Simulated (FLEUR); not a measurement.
# Collinear magnetic orders of CeAs with FLEUR, part 3 of 3

A self-consistent run ends on one state, which hangs on the start. Several orders of CeAs are started in FLEUR and their energies compared.

FLEUR MaX-R8.1; PBE with U = 6.7 eV, J = 0.7 eV on Ce f; all-electron FLAPW, Dirac cores, scalar-relativistic bands.

So far, largest spin moment in the muffin-tin sphere (μB): step 2 (start 1: ferro +) 1.00; step 3 (order 2, typed as antiferro q=(0,1/2,1/2) +-) 1.01; step 4 (run 3 (antiferro q=(0,0,1/2) +-)) 1.01.

## Step 5: A faulty input

An input with a fault is tried, to see how the program answers.

inp.xml

```
<?xml version="1.0" encoding="UTF-8" standalone="no"?>
<fleurInput fleurInputVersion="0.39">
   <comment>
      CeAs
   </comment>
   <calculationSetup>
      <cutoffs Kmax="3.6" Gmax="10.8" GmaxXC="10.8" numbands="0"/>
      <scfLoop itmax="50" minDistance="0.0001" maxIterBroyd="15" imix="Anderson" alpha="0.05" precondParam="0.0" spinf="2.0" sdNocoIR="T"/>
      <coreElectrons ctail="T" frcor="F" kcrel="0" coretail_lmax="0"/>
      <xcFunctional name="pbe" relativisticCorrections="F"/>
      <magnetism jspins="2"/>
      <soc l_soc="F" theta="0.0" phi="0.0" spav="F"/>
      <expertModes spex="0" secvar="F"/>
      <geometryOptimization l_f="F" forcealpha="1.0" forcemix="BFGS" epsdisp="0.00001" epsforce="0.00001"/>
      <ldaU l_linMix="F" mixParam="0.05" spinf="1.0"/>
   </calculationSetup>
   <cell>
      <bzIntegration valenceElectrons="25.0" mode="hist" fermiSmearingEnergy="0.00183747">
         <kPointListSelection listName="default-1"/>
         <xi:include xmlns:xi="http://www.w3.org/2001/XInclude" href="kpts.xml"> </xi:include>
      </bzIntegration>
      <xi:include xmlns:xi="http://www.w3.org/2001/XInclude" href="sym.xml"> </xi:include>
      <bulkLattice scale="1.0">
         <bravaisMatrix>
            <row-1>    0.0000000000000000     5.7258701575379991     5.7258701575379991</row-1>
            <row-2>    5.7258701575379991     0.0000000000000000     5.7258701575379991</row-2>
            <row-3>    5.7258701575379991     5.7258701575379991     0.0000000000000000</row-3>
         </bravaisMatrix>
      </bulkLattice>
   </cell>
   <atomSpecies>
      <species name="Cerium (Ce1.001" element="Ce" atomicNumber="58">
         <mtSphere radius="2.79" gridPoints="923" logIncrement="0.014"/>
         <atomicCutoffs lmax="10" lnonsphr="8"/>
         <electronConfig flipSpins="F">
            <coreConfig>(1s1/2) (2s1/2) (2p1/2) (2p3/2) (3s1/2) (3p1/2) (3p3/2) (4s1/2) (3d3/2) (3d5/2) (4p1/2) (4p3/2) (4d3/2) (4d5/2)</coreConfig>
            <valenceConfig>(5s1/2) (5p1/2) (5p3/2) (6s1/2) (5d3/2) (5d5/2) (4f5/2) (4f7/2)</valenceConfig>
            <stateOccupation state="(5d3/2)" spinUp="0.2" spinDown="0.2"/>
            <stateOccupation state="(5d5/2)" spinUp="0.3005" spinDown="0.2995"/>
            <stateOccupation state="(4f5/2)" spinUp="0.4285714285714" spinDown="0.0"/>
            <stateOccupation state="(4f7/2)" spinUp="0.5714285714286" spinDown="0.0"/>
         </electronConfig>
         <energyParameters s="6" p="6" d="5" f="4"/>
         <ldaU l="3" U="6.7" J="0.7" l_amf="F"/>
         <lo type="SCLO" l="0" n="5" eDeriv="0"/>
         <lo type="SCLO" l="1" n="5" eDeriv="0"/>
      </species>
      <species name="Arsenic (As)" element="As" atomicNumber="33">
         <mtSphere radius="2.79" gridPoints="923" logIncrement="0.014"/>
         <atomicCutoffs lmax="10" lnonsphr="8"/>
         <electronConfig flipSpins="F">
            <coreConfig>(1s1/2) (2s1/2) (2p1/2) (2p3/2) (3s1/2) (3p1/2) (3p3/2)</coreConfig>
            <valenceConfig>(4s1/2) (3d3/2) (3d5/2) (4p1/2) (4p3/2)</valenceConfig>
            <stateOccupation state="(4p1/2)" spinUp="0.500000" spinDown="0.500000"/>
            <stateOccupation state="(4p3/2)" spinUp="1.000000" spinDown="1.000000"/>
         </electronConfig>
         <energyParameters s="4" p="4" d="3" f="4"/>
      </species>
   </atomSpecies>
   <atomGroups>
      <atomGroup species="Cerium (Ce1.001">
         <relPos label="                   1">.0000000000 .0000000000 .0000000000</relPos>
         <force calculate="T" relaxXYZ="TTT"/>
      </atomGroup>
      <atomGroup species="Arsenic (As)">
         <relPos label="                   2">1.000/2.000 1.000/2.000 1.000/2.000</relPos>
         <force calculate="T" relaxXYZ="TTT"/>
      </atomGroup>
   </atomGroups>
   <output dos="F" band="F" slice="F">
      <bandDOS minEnergy="-.5*Htr" maxEnergy="0.5*Htr" sigma="0.015" storeEVData="T"/>
      <plotting iplot="0" polar="F">
         <plot TwoD="T" vec1="  1.0  0.0  0.0" vec2="  0.0  1.0  0.0" vec3="  0.0  0.0  1.0" zero="  0.0  0.0  0.0" file="plot"/>
      </plotting>
      <moessbauerParams electricFieldGradient="F" isomerShift="F" coreHyperfine="F" valenceHyperfine="F"/>
   </output>
</fleurInput>
```

crystal.txt

```
CeAs
&input film=F cartesian=F /
0.00000000000  3.03000000000  3.03000000000
3.03000000000  0.00000000000  3.03000000000
3.03000000000  3.03000000000  0.00000000000
1.8897261246
1.0 1.0 1.0

2
58 0.00000000000  0.00000000000  0.00000000000 : 1.001
33 0.50000000000  0.50000000000  0.50000000000

&kpt div1=6 div2=6 div3=6 gamma=T /
```

Started as:

```sh
OMP_NUM_THREADS=1 inpgen -f crystal.txt > inpgen.log  # inp.xml is then edited as shown
OMP_NUM_THREADS=1 mpirun -n 4 fleur_MPI > fleur.log
```

The program printed:

```text
[banner, memory and clock lines left out]
Welcome to FLEUR        (www.flapw.de)
      MaX-Release 8.1          (www.max-centre.eu)

 ========== k-point set info ==========
 Selected k-point list: default-1
 k-point list type: mesh
 6 x 6 x 6
 Number of k points: 16

 ------------Calculation Setup---------------------------
 Number of PE/node        :            4
 Number of OMP-threads    :            1
 k-points in parallel     :            4
 pe's per k-point         :            1
 No of k-point loops      :            4
 Eigenvalue solver        :       lapack
 Number of basis functions:          319
 Approximate size of matrices (H+S) per k-point:         0.002 GB
************FLEUR-Warning*****************
Error message: Starting density not charge neutral
Error occurred in subroutine: stden.f90
Hint: Your electronic configuration might be broken
Error from PE:0/4
*****************************************
Warnings not ignored. To make the warning nonfatal create a file 'JUDFT_WARN_ONLY' in the working directory or start FLEUR with the -warn_only command line option.
Memory (rank 0): 0.031 GB (peak 0.032 GB)
```

Run time: 3 s. Hardware: 4 MPI ranks of Arm Neoverse V1, shared host; peak memory 0.12 GiB.

The run ended with an error.

The program's message: “Starting density not charge neutral”

The fault in the input: two valence electrons too few.

valenceElectrons must match the valence configurations of all atoms.

## Step 6: Energies of the orders

Free energies are divided by the number of seeded atoms, so that cells of unlike size compare. Wavevectors q in the names are fractions of the primitive cell's reciprocal vectors.

Orders:

```
                     start        final state  typed order kept  energy over the lowest (meV a seeded atom)  largest sphere moment (μB)  net moment (μB a primitive cell)  mesh matched  CPU time (s)
                   ferro +      ferromagnetic               yes                                       0.429                       1.003                             1.015           yes          53.3
antiferro q=(0,1/2,1/2) +-  antiferromagnetic               yes                                           0                       1.008                                 0           yes         322.3
  antiferro q=(0,0,1/2) +-  antiferromagnetic               yes                                      0.1052                        1.01                                 0           yes         406.1
```

## Step 7: Spin–orbit coupling, moments along [001]

Spin–orbit coupling ties the spins to the lattice and lets orbital moments form.

A new self-consistent run of the start antiferro q=(0,1/2,1/2) +-, with the moments along z. Here n_mmp_mat seeds f states of whole m by Hund's three rules. The k list default-1 (kpts.xml, not shown) is a Γ-centred 6×3×6 mesh.

inp.xml

```
<?xml version="1.0" encoding="UTF-8" standalone="no"?>
<fleurInput fleurInputVersion="0.39">
   <comment>
      CeAs
   </comment>
   <calculationSetup>
      <cutoffs Kmax="3.6" Gmax="10.8" GmaxXC="10.8" numbands="134"/>
      <scfLoop itmax="130" minDistance="0.0001" maxIterBroyd="15" imix="Anderson" alpha="0.05" precondParam="0.0" spinf="2.0" sdNocoIR="T"/>
      <coreElectrons ctail="T" frcor="F" kcrel="0" coretail_lmax="0"/>
      <xcFunctional name="pbe" relativisticCorrections="F"/>
      <magnetism jspins="2"/>
      <soc l_soc="T" theta="0.0" phi="0.0" spav="F"/>
      <expertModes spex="0" secvar="F"/>
      <geometryOptimization l_f="F" forcealpha="1.0" forcemix="BFGS" epsdisp="0.00001" epsforce="0.00001"/>
      <ldaU l_linMix="F" mixParam="0.05" spinf="1.0"/>
   </calculationSetup>
   <cell>
      <bzIntegration valenceElectrons="54.0" mode="hist" fermiSmearingEnergy="0.00183747">
         <kPointListSelection listName="default-1"/>
         <xi:include xmlns:xi="http://www.w3.org/2001/XInclude" href="kpts.xml"> </xi:include>
      </bzIntegration>
      <xi:include xmlns:xi="http://www.w3.org/2001/XInclude" href="sym.xml"> </xi:include>
      <bulkLattice scale="1.0">
         <bravaisMatrix>
            <row-1>    0.0000000000000000     5.7258701575379991     5.7258701575379991</row-1>
            <row-2>   11.4517403150759982     0.0000000000000000    11.4517403150759982</row-2>
            <row-3>   11.4517403150759982     5.7258701575379991     5.7258701575379991</row-3>
         </bravaisMatrix>
      </bulkLattice>
   </cell>
   <atomSpecies>
      <species name="Cerium (Ce1.001" element="Ce" atomicNumber="58">
         <mtSphere radius="2.79" gridPoints="923" logIncrement="0.014"/>
         <atomicCutoffs lmax="10" lnonsphr="8"/>
         <electronConfig flipSpins="F">
            <coreConfig>(1s1/2) (2s1/2) (2p1/2) (2p3/2) (3s1/2) (3p1/2) (3p3/2) (4s1/2) (3d3/2) (3d5/2) (4p1/2) (4p3/2) (4d3/2) (4d5/2)</coreConfig>
            <valenceConfig>(5s1/2) (5p1/2) (5p3/2) (6s1/2) (5d3/2) (5d5/2) (4f5/2) (4f7/2)</valenceConfig>
            <stateOccupation state="(5d3/2)" spinUp="0.2" spinDown="0.2"/>
            <stateOccupation state="(5d5/2)" spinUp="0.3005" spinDown="0.2995"/>
            <stateOccupation state="(4f5/2)" spinUp="0.4285714285714" spinDown="0.0"/>
            <stateOccupation state="(4f7/2)" spinUp="0.5714285714286" spinDown="0.0"/>
         </electronConfig>
         <energyParameters s="6" p="6" d="5" f="4"/>
         <ldaU l="3" U="6.7" J="0.7" l_amf="F"/>
         <lo type="SCLO" l="0" n="5" eDeriv="0"/>
         <lo type="SCLO" l="1" n="5" eDeriv="0"/>
      </species>
      <species name="Cerium (Ce-1.001" element="Ce" atomicNumber="58">
         <mtSphere radius="2.79" gridPoints="923" logIncrement="0.014"/>
         <atomicCutoffs lmax="10" lnonsphr="8"/>
         <electronConfig flipSpins="F">
            <coreConfig>(1s1/2) (2s1/2) (2p1/2) (2p3/2) (3s1/2) (3p1/2) (3p3/2) (4s1/2) (3d3/2) (3d5/2) (4p1/2) (4p3/2) (4d3/2) (4d5/2)</coreConfig>
            <valenceConfig>(5s1/2) (5p1/2) (5p3/2) (6s1/2) (5d3/2) (5d5/2) (4f5/2) (4f7/2)</valenceConfig>
            <stateOccupation state="(5d3/2)" spinUp="0.2" spinDown="0.2"/>
            <stateOccupation state="(5d5/2)" spinUp="0.2995" spinDown="0.3005"/>
            <stateOccupation state="(4f5/2)" spinUp="0.0" spinDown="0.4285714285714"/>
            <stateOccupation state="(4f7/2)" spinUp="0.0" spinDown="0.5714285714286"/>
         </electronConfig>
         <energyParameters s="6" p="6" d="5" f="4"/>
         <ldaU l="3" U="6.7" J="0.7" l_amf="F"/>
         <lo type="SCLO" l="0" n="5" eDeriv="0"/>
         <lo type="SCLO" l="1" n="5" eDeriv="0"/>
      </species>
      <species name="Arsenic (As)" element="As" atomicNumber="33">
         <mtSphere radius="2.79" gridPoints="923" logIncrement="0.014"/>
         <atomicCutoffs lmax="10" lnonsphr="8"/>
         <electronConfig flipSpins="F">
            <coreConfig>(1s1/2) (2s1/2) (2p1/2) (2p3/2) (3s1/2) (3p1/2) (3p3/2)</coreConfig>
            <valenceConfig>(4s1/2) (3d3/2) (3d5/2) (4p1/2) (4p3/2)</valenceConfig>
            <stateOccupation state="(4p1/2)" spinUp="0.500000" spinDown="0.500000"/>
            <stateOccupation state="(4p3/2)" spinUp="1.000000" spinDown="1.000000"/>
         </electronConfig>
         <energyParameters s="4" p="4" d="3" f="4"/>
      </species>
   </atomSpecies>
   <atomGroups>
      <atomGroup species="Cerium (Ce1.001">
         <relPos label="                   1">.0000000000 .0000000000 .0000000000</relPos>
         <force calculate="T" relaxXYZ="TTT"/>
      </atomGroup>
      <atomGroup species="Cerium (Ce-1.001">
         <relPos label="                   2">.0000000000 1.000/2.000 .0000000000</relPos>
         <force calculate="T" relaxXYZ="TTT"/>
      </atomGroup>
      <atomGroup species="Arsenic (As)">
         <relPos label="                   3">1.000/2.000 .0000000000 1.000/2.000</relPos>
         <force calculate="T" relaxXYZ="TTT"/>
      </atomGroup>
      <atomGroup species="Arsenic (As)">
         <relPos label="                   4">1.000/2.000 1.000/2.000 1.000/2.000</relPos>
         <force calculate="T" relaxXYZ="TTT"/>
      </atomGroup>
   </atomGroups>
   <output dos="F" band="F" slice="F">
      <bandDOS minEnergy="-.5*Htr" maxEnergy="0.5*Htr" sigma="0.015" storeEVData="T"/>
      <plotting iplot="0" polar="F">
         <plot TwoD="T" vec1="  1.0  0.0  0.0" vec2="  0.0  1.0  0.0" vec3="  0.0  0.0  1.0" zero="  0.0  0.0  0.0" file="plot"/>
      </plotting>
      <moessbauerParams electricFieldGradient="F" isomerShift="F" coreHyperfine="F" valenceHyperfine="F"/>
   </output>
</fleurInput>
```

crystal.txt

```
CeAs
&input film=F cartesian=F /
0.00000000000  3.03000000000  3.03000000000
6.06000000000  0.00000000000  6.06000000000
6.06000000000  3.03000000000  3.03000000000
1.8897261246
1.0 1.0 1.0

4
58 0.00000000000  0.00000000000  0.00000000000 : 1.001
58 0.00000000000  0.50000000000  0.00000000000 : -1.001
33 0.50000000000  0.00000000000  0.50000000000
33 0.50000000000  0.50000000000  0.50000000000

&soc 0.0000000 0.0000000 /
&kpt div1=6 div2=3 div3=6 gamma=T /
```

The program printed:

```text
[banner, memory and clock lines left out]
Welcome to FLEUR        (www.flapw.de)
      MaX-Release 8.1          (www.max-centre.eu)

 ========== k-point set info ==========
 Selected k-point list: default-1
 k-point list type: mesh
 6 x 3 x 6
 Number of k points: 56

 [... set-up left out ...]
 Iteration:     1   Distance:      13.45720070 me/bohr^3
 Iteration:     2   Distance:      12.70355715 me/bohr^3
 Iteration:     3   Distance:       4.93393416 me/bohr^3
 Iteration:     4   Distance:       2.56897270 me/bohr^3
 Iteration:     5   Distance:       1.44237469 me/bohr^3
 Iteration:     6   Distance:       0.44944822 me/bohr^3
 Iteration:     7   Distance:       0.25646315 me/bohr^3
 Iteration:     8   Distance:       0.09780587 me/bohr^3
 Iteration:     9   Distance:       0.11133800 me/bohr^3
 Iteration:    10   Distance:       0.12917444 me/bohr^3
 Iteration:    11   Distance:       0.12574715 me/bohr^3
 Iteration:    12   Distance:       0.04095042 me/bohr^3
 Iteration:    13   Distance:       0.01494966 me/bohr^3
 Iteration:    14   Distance:       0.01384820 me/bohr^3
[... lines left out ...]
 Iteration:    20   Distance:       0.00135340 me/bohr^3
 Iteration:    21   Distance:       0.00114702 me/bohr^3
 Iteration:    22   Distance:       0.00022972 me/bohr^3
 Iteration:    23   Distance:       0.00022705 me/bohr^3
 Iteration:    24   Distance:       0.00022569 me/bohr^3
 Iteration:    25   Distance:       0.00025017 me/bohr^3
 Iteration:    26   Distance:       0.00008893 me/bohr^3

 ********************************************************************
 Run finished successfully
 Stop message:
   all done
 ********************************************************************

--- out.xml (last complete iteration) ---
<iteration numberForCurrentRun="   26" overallNumber="   26">
         [... left out ...]
         <bandgap value="0.0478409775" units="eV"/>
         <sumValenceSingleParticleEnergies value="-23.4807823723" units="Htr"/>
         <FermiEnergy value="0.3127372512" units="Htr"/>
         [... left out ...]
         <magneticMomentsInMTSpheres units="muBohr">
            <globalMagMoment atomType="1" vec="0.00000   0.00000   0.99136"/>
            <globalMagMoment atomType="2" vec="0.00000   0.00000  -0.99136"/>
            <globalMagMoment atomType="3" vec="0.00000   0.00000   0.00551"/>
            <globalMagMoment atomType="4" vec="0.00000   0.00000  -0.00551"/>
         </magneticMomentsInMTSpheres>
         <orbitalMomentsInMTSpheres units="muBohr">
            <globalMagMoment atomType="1" vec="0.00000   0.00000  -2.89347"/>
            <globalMagMoment atomType="2" vec="0.00000   0.00000   2.89347"/>
            <globalMagMoment atomType="3" vec="0.00000   0.00000  -0.00034"/>
            <globalMagMoment atomType="4" vec="0.00000   0.00000   0.00034"/>
         </orbitalMomentsInMTSpheres>
         [... left out ...]
         <totalEnergy value="   -22253.0677488467" units="Htr">
            <sumOfEigenvalues value="   -13543.3510656038">
               <coreElectrons value="-13519.8702832314"/>
               <valenceElectrons value="-23.4807823723"/>
            </sumOfEigenvalues>
         [... left out ...]
            <freeEnergy value="-22253.0679422760"/>
            <extrapolationTo0K value="-22253.0678455614"/>
         </totalEnergy>
         [... left out ...]
         <ldaUDensityMatrixConvergence>
            <distance spin="1" distance="0.000004"/>
            <distance spin="2" distance="0.000005"/>
         </ldaUDensityMatrixConvergence>
         <densityConvergence units="me/bohr^3">
            <chargeDensity spin="1" distance="0.0000572902"/>
            <chargeDensity spin="2" distance="0.0000668435"/>
            <overallChargeDensity distance="0.0000871310"/>
            <spinDensity distance="0.0000889305"/>
         </densityConvergence>
      </iteration>
```

It took 9.6 min on 4 MPI ranks; peak memory 0.94 GiB; 39 min of CPU time.

Spin moment in the muffin-tin sphere by atom:

```
atom  spin moment in the muffin-tin sphere (μB)
 Ce1                                      0.991
 Ce2                                     -0.991
 As3                                      0.005
 As4                                     -0.005
```

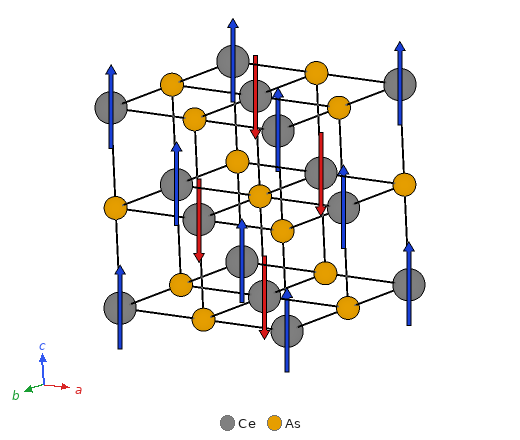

Spin moment in the muffin-tin sphere as arrows, the longest 0.991 μB. Up and down stand for the sign. Arrows give size and sign along the axis of quantisation, drawn up and down the page. The two directions have two colours. Some periodic images of atoms are drawn too.

This step gave:

* free energy: -605536.8269 eV
* program's band gap on this mesh (in a metal only a level spacing): 0.04784 eV
* magnetization: 0 μB
* final state: antiferromagnetic
* orbital moment along the spin: -2.893 μB

Orbital moment in the sphere, along the spin axis by atom:

```
atom  orbital moment in the sphere, along the spin axis (μB)
 Ce1                                                   -2.89
 Ce2                                                    2.89
 As3                                                    0.00
 As4                                                    0.00
```

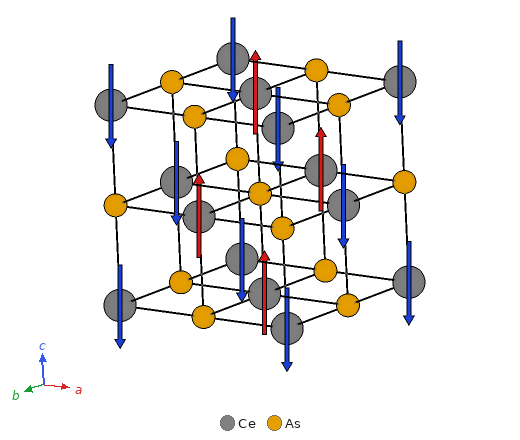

Orbital moment in the sphere, along the spin axis as arrows, the longest 2.89 μB. Up and down stand for the sign. Arrows give size and sign along the axis of quantisation, drawn up and down the page. The two directions have two colours. Some periodic images of atoms are drawn too.

## Step 8: What came out

```yaml
lowest_state_found: antiferromagnetic (typed antiferro q=(0,1/2,1/2) +-)
largest_site_spin_moment: 1.01 μB
next_finished_state: antiferromagnetic, 0.105 meV a seeded atom higher
orbital_moment_on_the_atom_of_largest_spin_along_its_spin_spin_orbit_run: -2.89 μB
spin_plus_orbital_moment: Ce 1.90 μB
```

The lowest state found is antiferromagnetic, reached from the start antiferro q=(0,1/2,1/2) +-, with moments up to 1.01 μB. The two lowest states lie so close that the mesh, the functional or spin–orbit coupling could swap them. The orbital moment is antiparallel to the spin, as Hund's third rule has it for a shell under half filled. The f shell was seeded by Hund's rules, so the run need not end in the lowest state; crystal-field states that mix several m can carry less. This is the lowest of 3 finished starts, no proof of the ground state. Open f shells have many stationary orbital fillings, so the state need not be the lowest, and spin-only moments miss the orbital part.

[Logs and program files are shortened in this print: banners, set-up blocks, solver, clock and traceback lines can be left out without a mark of their own.]

[Logs are printed without paths, hosts, clocks, repeated set-up lines and the standing remarks that a program may print on its own settings, such as how far it seeks lower states.]

[Hosts, paths, dates, database ids (printed as entryN), source tags and the programs' standing remarks are cut or masked in the printed files.]

[Where a cell is said to come from a database of computed structures, the database is the Materials Project.]
